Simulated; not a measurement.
**Geometry relaxation of Al3BiSi (part 1 of 2)**

- system: Al3BiSi (5 atoms in the cell)
- method: DFT PBEsol, scalar-relativistic, plane waves, PAW, no spin polarisation

The structure derives from a Materials Project entry. It belongs to a series of runs on one base structure; here: Eu -> Bi on all its sites, cell and atoms relaxed. Figures and captions count atoms from 1; the log counts them from 0 in places.

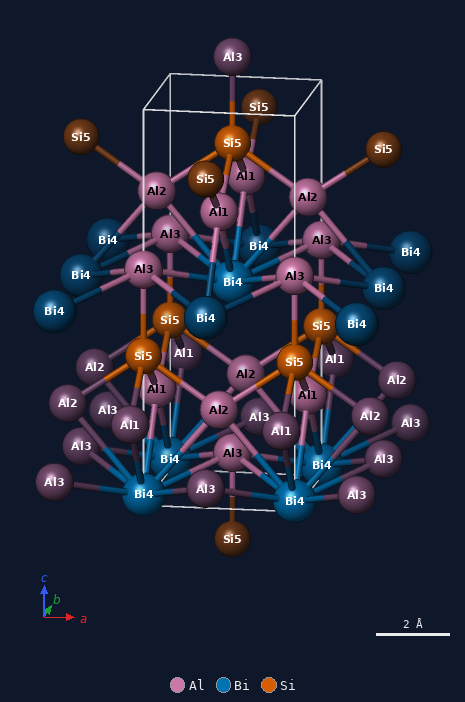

**Figure 1.** The input geometry (ball-and-stick view of the cell 2 times as large as that of the calculation, set on its symmetry axes, seen slightly off an axis; neighbours outside the cell are drawn fainter; atoms are numbered from 1 in the order of the input). An atom can appear more than once, as a periodic image.

Results in brief

- outcome: converged
- space group (tolerance 0.01 Å): I4mm (107)
- electrons treated: 28
- free energy: −14436.2910 eV
- Fermi energy: 8.717 eV
- gap on the k-point mesh: none (metallic)
- pressure: 0.03 GPa
- final volume: 101.21 Å³
- largest force (length of the vector) at the end: 0.006 eV/Å
- final cell: a = 6.328 Å, b = 6.328 Å, c = 6.328 Å, α = 140.61°, β = 140.61°, γ = 56.93°
- hardware: 8 threads of Arm Neoverse V1, 24 GiB of memory available, shared host
- wall time: 14 s (CPU time 1.8 min)
- peak memory: 0.58 GiB

Notes

Spin–orbit coupling is left out, which matters for Bi.

Input file
```yaml
crystal:
  lattice:
    - [-2.1165980068, 2.1165980068, 5.6157935242]
    - [2.1165980068, -2.1165980068, 5.6157935242]
    - [2.1165980068, 2.1165980068, -5.6157935242]
  atoms:
    - { symbol: Al, position: [0.749425743, 0.249425743, 0.5] }
    - { symbol: Al, position: [0.249425743, 0.749425743, 0.5] }
    - { symbol: Al, position: [0.5959035917, 0.5959035917, 0.0] }
    - { symbol: Bi, position: [1.0273148057, 1.0273148057, 0.0] }
    - { symbol: Si, position: [0.3779311166, 0.3779311166, 0.0] }
basis:
  ecutwfc: 420
kpoints:
  mp_grid: { grid: [10, 10, 10] }
hamiltonian:
  xc: pbesol
scf:
  occupations: { method: gaussian, width: 0.05 }
output:
  forces: true
  stress: true
  eigenvalues: true
relax:
  adjacent_minimum: "off"
  f_tol: 0.01
  max_steps: 50
  cell: { stress_tol: 0.1 }
```

Command:
```bash
dft run input.yaml --threads 8 --pin off --max-ram 14336MiB --backend cpu --events-out ev --progress --plain --runs-dir out
```

Log
```
basis.fft_grid_basis auto: the FFT boxes are laid along the combinations [[1, 0, 1], [0, 1, 1], [0, 0, 1]] of the cell's own vectors, 4.233, 4.233 and 6.364 Å long. The dense box has 30×30×45 points. Along the cell's own vectors, as sized, it would have 45×45×45, 2.25 times as many. Of the 8 symmetry operations that the crystal satisfies within crystal.symmetry.tolerance (time reversal apart; of a slab, those that keep its plane) the dense box along the cell's own vectors carries 8, and the one as laid loses 6 of those. basis.fft_grid_basis: typed keeps the cell's own vectors: state it where this run's energies or levels are differenced outside the engine with another run's, or held beside a run that keeps those vectors.
Engine: dft, aarch64-unknown-linux-gnu
Pseudopotentials: kind: paw
Pseudopotential: Al, paw, valence charge 3, recommended cutoff 420 eV (normal), Al.paw
Pseudopotential: Bi, paw, valence charge 15, recommended cutoff 420 eV (normal), Bi.paw
Pseudopotential: Si, paw, valence charge 4, recommended cutoff 420 eV (normal), Si.paw
Functional definition: PBEsol
  exchange = pbesol_x
  correlation = pbesol_c
Crystal: 5 atoms, lattice volume = 100.635 Å³
Basis set: ecut = 420 eV, 1971 PW (Γ), FFT grids on a1+a3, a2+a3, a3, exchange–correlation on 60×60×90 points (8 copies of the dense FFT grid, shifted against one another)
Bands: 19, of which v1, the nominal top of the filled ones, is band 14 counted from 1 (13 counted from 0)
Symmetry: 8 space group operations
Space group: I4mm (ITA 107), of the structure as read, at distance tolerance 4.7e-5 Å
k-points: 102 of 1000 (time reversal used)
Non-local potential: Al, projectors of the file, l = 0: 2, l = 1: 2, l = 2: 1
Non-local potential: Bi, projectors of the file, l = 0: 2, l = 1: 2, l = 2: 2, l = 3: 2
Non-local potential: Si, projectors of the file, l = 0: 2, l = 1: 2, l = 2: 2
PAW form: soft (Blöchl's): semilocal exchange-correlation on the pseudo side does not see the compensation charge
PAW frozen core: Al, regenerated for the run's functional, and the local potential with it (the file was generated under x = pbe(κ = 0.804, μ = 0.2195149727645171), c = pbe(β = 0.06672455060314922))
PAW frozen core: Bi, regenerated for the run's functional, and the local potential with it (the file was generated under x = pbe(κ = 0.804, μ = 0.2195149727645171), c = pbe(β = 0.06672455060314922))
PAW frozen core: Si, regenerated for the run's functional, and the local potential with it (the file was generated under x = pbe(κ = 0.804, μ = 0.2195149727645171), c = pbe(β = 0.06672455060314922))
PAW one-centre angular grid: Al, 110 points (default); XC on 64 Gauss nodes
PAW one-centre angular grid: Bi, 590 points (default); XC on 64 Gauss nodes
PAW one-centre angular grid: Si, 110 points (default); XC on 64 Gauss nodes
Initial density: superposition of atomic densities (neutral atoms: chi_scale 0, normalization atom), corrected by the library's trained network
Initial wavefunctions: pseudopotential atomic-orbital guess
Functional: x = pbesol(κ = 0.804, μ = 0.12345679012345678), c = pbesol(β = 0.046)
SCF iter   1: F=—  HF=-14436.295169 eV  |F-HF|=—  |Δ(HF+E_count)|=         —  Δρ=2.84e-3  dr2=2.85e-2  ethr=1.77e-3  ⟨swp⟩=7.0  Hψ=11480  notcnv=0
preconditioner: auto → Kerker (q_TF=auto, 2.204 Å⁻¹)  [metal: Δε(μ)=0.025 eV  Ē_g=7.111 eV  σ=0.050 eV  W_gap=0.28  n_scr=14 (ndim 8)  ℏωp=15.7 eV  f_vac=0.000  D(μ)=2.35/eV (n_scr^D=10)]
SCF iter   2: F=—  HF=-14436.289904 eV  |F-HF|=—  |Δ(HF+E_count)|=   5.27e-3  Δρ=1.61e-3  dr2=7.82e-3  ethr=1.02e-4  ⟨swp⟩=1.2  Hψ=2779  notcnv=0  defer=1
SCF iter   3: F=—  HF=-14436.288283 eV  |F-HF|=—  |Δ(HF+E_count)|=   1.62e-3  Δρ=4.74e-4  dr2=3.04e-4  ethr=2.79e-5  ⟨swp⟩=2.5  Hψ=2497  notcnv=0  defer=1
SCF iter   4: F=—  HF=-14436.288214 eV  |F-HF|=—  |Δ(HF+E_count)|=   6.89e-5  Δρ=1.90e-4  dr2=3.72e-5  ethr=1.09e-6  ⟨swp⟩=2.1  Hψ=3183  notcnv=0  defer=1
SCF iter   5: F=—  HF=-14436.288215 eV  |F-HF|=—  |Δ(HF+E_count)|=   9.62e-7  Δρ=5.23e-5  dr2=2.06e-6  ethr=1.33e-7  ⟨swp⟩=2.2  Hψ=3302  notcnv=0  defer=1
SCF iter   6: F=—  HF=-14436.288214 eV  |F-HF|=—  |Δ(HF+E_count)|=   6.52e-7  Δρ=1.24e-5  dr2=1.59e-7  ethr=7.37e-9  ⟨swp⟩=2.0  Hψ=2571  notcnv=0  defer=1
SCF iter   7: F=-14436.288214 eV  HF=-14436.288214 eV  |F-HF|=1.65e-9  |Δ(HF+E_count)|=   4.77e-8  Δρ=2.01e-6  dr2=3.47e-9  ethr=3.57e-10  ⟨swp⟩=8.1  Hψ=9799  notcnv=0
SCF 1 converged in 7 iterations: F = -14436.288214 eV  dr2 = 3.47e-9
  greatest PAW one-centre occupation: 0.988 electrons in one spin orbital (limit 2), on the Bi atom at site 3 (counted from 0), in its partial waves of l = 2
relax step   1: F+E_penalty+E_count = -14436.28821429 eV  Δ(F+E_penalty+E_count) = +0.000e0 eV  max|allowed force component| = 1.107e-1 eV/Å  Δτ_max = 0.0000 Å  P = +0.063 GPa  Ω = 100.635 Å³  (7 SCF iters, dr2 threshold 1.00e-7 eV, accepted)
Crystal: 5 atoms, lattice volume = 100.880 Å³
Basis set: ecut = 420 eV, 1963 PW (Γ), FFT grids on a1+a3, a2+a3, a3, exchange–correlation on 60×60×90 points (8 copies of the dense FFT grid, shifted against one another)
Initial density: handed on by an earlier stage of this run
Initial wavefunctions: those handed on with the density
iter 1 solved again at ethr=7.65e-7 eV; its pass at ethr=3.10e-3 eV (dr2=2.14e-4 eV) is discarded
SCF iter   1: F=—  HF=-14436.289807 eV  |F-HF|=—  |Δ(HF+E_count)|=         —  Δρ=3.89e-4  dr2=2.53e-4  ethr=7.65e-7  ⟨swp⟩=3.4  Hψ=13990  notcnv=0
preconditioner: auto → Kerker (q_TF=auto, 2.204 Å⁻¹)  [metal: Δε(μ)=0.011 eV  Ē_g=7.106 eV  σ=0.050 eV  W_gap=0.12  n_scr=14 (ndim 8)  ℏωp=15.7 eV  f_vac=0.000  D(μ)=2.15/eV (n_scr^D=10)]
SCF iter   2: F=—  HF=-14436.289769 eV  |F-HF|=—  |Δ(HF+E_count)|=   3.89e-5  Δρ=2.29e-4  dr2=8.66e-5  ethr=7.65e-7  ⟨swp⟩=1.0  Hψ=1938  notcnv=0
SCF iter   3: F=—  HF=-14436.289745 eV  |F-HF|=—  |Δ(HF+E_count)|=   2.35e-5  Δρ=2.64e-5  dr2=8.72e-7  ethr=3.09e-7  ⟨swp⟩=2.1  Hψ=2574  notcnv=0
SCF iter   4: F=-14436.289745 eV  HF=-14436.289745 eV  |F-HF|=2.30e-8  |Δ(HF+E_count)|=   8.48e-8  Δρ=7.98e-6  dr2=7.29e-8  ethr=1.79e-9  ⟨swp⟩=7.0  Hψ=9964  notcnv=0
SCF 2 converged in 4 iterations: F = -14436.289745 eV  dr2 = 7.29e-8
relax step   2: F+E_penalty+E_count = -14436.28974495 eV  Δ(F+E_penalty+E_count) = -1.531e-3 eV  max|allowed force component| = 4.578e-2 eV/Å  Δτ_max = 0.0116 Å  P = -0.011 GPa  Ω = 100.880 Å³  energy of the carried Pulay correction = -6.043e-5 eV  (4 SCF iters, dr2 threshold 5.00e-7 eV, accepted)
Crystal: 5 atoms, lattice volume = 101.178 Å³
Basis set: ecut = 420 eV, 2003 PW (Γ), FFT grids on a1+a3, a2+a3, a3, exchange–correlation on 60×60×90 points (8 copies of the dense FFT grid, shifted against one another)
iter 1 solved again at ethr=2.75e-6 eV; its pass at ethr=3.10e-3 eV (dr2=7.69e-4 eV) is discarded
SCF iter   1: F=—  HF=-14436.291013 eV  |F-HF|=—  |Δ(HF+E_count)|=         —  Δρ=7.28e-4  dr2=8.33e-4  ethr=2.75e-6  ⟨swp⟩=2.6  Hψ=13810  notcnv=0
preconditioner: auto → Kerker (q_TF=auto, 2.202 Å⁻¹)  [metal: Δε(μ)=0.024 eV  Ē_g=7.100 eV  σ=0.050 eV  W_gap=0.27  n_scr=14 (ndim 8)  ℏωp=15.7 eV  f_vac=0.000  D(μ)=2.13/eV (n_scr^D=10)]
SCF iter   2: F=—  HF=-14436.290868 eV  |F-HF|=—  |Δ(HF+E_count)|=   1.45e-4  Δρ=4.30e-4  dr2=2.80e-4  ethr=2.75e-6  ⟨swp⟩=1.0  Hψ=1938  notcnv=0
SCF iter   3: F=—  HF=-14436.290794 eV  |F-HF|=—  |Δ(HF+E_count)|=   7.41e-5  Δρ=4.89e-5  dr2=3.66e-6  ethr=1.00e-6  ⟨swp⟩=2.4  Hψ=2664  notcnv=0
SCF iter   4: F=—  HF=-14436.290798 eV  |F-HF|=—  |Δ(HF+E_count)|=   3.31e-6  Δρ=1.22e-5  dr2=1.99e-7  ethr=1.31e-8  ⟨swp⟩=2.3  Hψ=3201  notcnv=0
SCF iter   5: F=-14436.290798 eV  HF=-14436.290798 eV  |F-HF|=3.85e-9  |Δ(HF+E_count)|=   1.56e-8  Δρ=2.67e-6  dr2=1.09e-8  ethr=4.68e-10  ⟨swp⟩=6.2  Hψ=8600  notcnv=0
SCF 3 converged in 5 iterations: F = -14436.290798 eV  dr2 = 1.09e-8
relax step   3: F+E_penalty+E_count = -14436.29079767 eV  Δ(F+E_penalty+E_count) = -1.053e-3 eV  max|allowed force component| = 2.555e-2 eV/Å  Δτ_max = 0.0177 Å  P = +0.008 GPa  Ω = 101.178 Å³  energy of the carried Pulay correction = -1.336e-4 eV  (5 SCF iters, dr2 threshold 1.31e-7 eV, accepted)
Crystal: 5 atoms, lattice volume = 101.214 Å³
iter 1 solved again at ethr=1.18e-7 eV; its pass at ethr=3.10e-3 eV (dr2=3.32e-5 eV) is discarded
SCF iter   1: F=—  HF=-14436.290844 eV  |F-HF|=—  |Δ(HF+E_count)|=         —  Δρ=1.61e-4  dr2=3.65e-5  ethr=1.18e-7  ⟨swp⟩=3.2  Hψ=13057  notcnv=0
preconditioner: auto → Kerker (q_TF=auto, 2.202 Å⁻¹)  [metal: Δε(μ)=0.011 eV  Ē_g=7.104 eV  σ=0.050 eV  W_gap=0.12  n_scr=14 (ndim 8)  ℏωp=15.7 eV  f_vac=0.000  D(μ)=2.22/eV (n_scr^D=10)]
SCF iter   2: F=—  HF=-14436.290841 eV  |F-HF|=—  |Δ(HF+E_count)|=   2.67e-6  Δρ=9.29e-5  dr2=1.21e-5  ethr=1.18e-7  ⟨swp⟩=1.0  Hψ=1939  notcnv=0
SCF iter   3: F=—  HF=-14436.290838 eV  |F-HF|=—  |Δ(HF+E_count)|=   3.31e-6  Δρ=1.18e-5  dr2=3.23e-7  ethr=4.34e-8  ⟨swp⟩=2.5  Hψ=2689  notcnv=0
SCF iter   4: F=-14436.290837 eV  HF=-14436.290837 eV  |F-HF|=1.50e-8  |Δ(HF+E_count)|=   7.37e-8  Δρ=3.36e-6  dr2=2.28e-8  ethr=1.46e-10  ⟨swp⟩=6.9  Hψ=9815  notcnv=0
SCF 4 converged in 4 iterations: F = -14436.290837 eV  dr2 = 2.28e-8
relax step   4: F+E_penalty+E_count = -14436.29083746 eV  Δ(F+E_penalty+E_count) = -3.979e-5 eV  max|allowed force component| = 6.038e-3 eV/Å  Δτ_max = 0.0057 Å  P = +0.029 GPa  Ω = 101.214 Å³  energy of the carried Pulay correction = -1.423e-4 eV  (4 SCF iters, dr2 threshold 4.08e-8 eV, accepted)
Initial wavefunctions: pseudopotential atomic-orbital guess (no wavefunctions were taken with the density)
iter 1 solved again at ethr=2.93e-7 eV; its pass at ethr=3.10e-3 eV (dr2=8.21e-5 eV) is discarded
SCF iter   1: F=—  HF=-14436.290994 eV  |F-HF|=—  |Δ(HF+E_count)|=         —  Δρ=6.21e-5  dr2=1.25e-7  ethr=2.93e-7  ⟨swp⟩=3.6  Hψ=17031  notcnv=0
preconditioner: auto → Kerker (q_TF=auto, 2.202 Å⁻¹)  [metal: Δε(μ)=0.001 eV  Ē_g=7.102 eV  σ=0.050 eV  W_gap=0.01  n_scr=14 (ndim 8)  ℏωp=15.7 eV  f_vac=0.000  D(μ)=2.21/eV (n_scr^D=10)]
SCF iter   2: F=—  HF=-14436.291000 eV  |F-HF|=—  |Δ(HF+E_count)|=   6.10e-6  Δρ=3.14e-5  dr2=3.46e-8  ethr=4.45e-10  ⟨swp⟩=2.5  Hψ=3442  notcnv=0
SCF iter   3: F=—  HF=-14436.291000 eV  |F-HF|=—  |Δ(HF+E_count)|=   2.66e-7  Δρ=8.66e-7  dr2=9.25e-10  ethr=1.24e-10  ⟨swp⟩=1.1  Hψ=2039  notcnv=0
SCF iter   4: F=-14436.291000 eV  HF=-14436.291000 eV  |F-HF|=5.28e-11  |Δ(HF+E_count)|=  5.09e-11  Δρ=4.58e-7  dr2=1.94e-10  ethr=1.00e-12  ⟨swp⟩=6.8  Hψ=9716  notcnv=0
SCF 5 converged in 4 iterations: F = -14436.291000 eV  dr2 = 1.94e-10
relax step   5: F+E_penalty+E_count = -14436.29100031 eV  Δ(F+E_penalty+E_count) = -1.629e-4 eV  max|allowed force component| = 6.043e-3 eV/Å  Δτ_max = 0.0000 Å  P = +0.031 GPa  Ω = 101.214 Å³  stress off target by 4.51e-2 GPa  SCF on the basis re-selected at this cell (its energy is not comparable with the rows above)  (4 SCF iters)
```
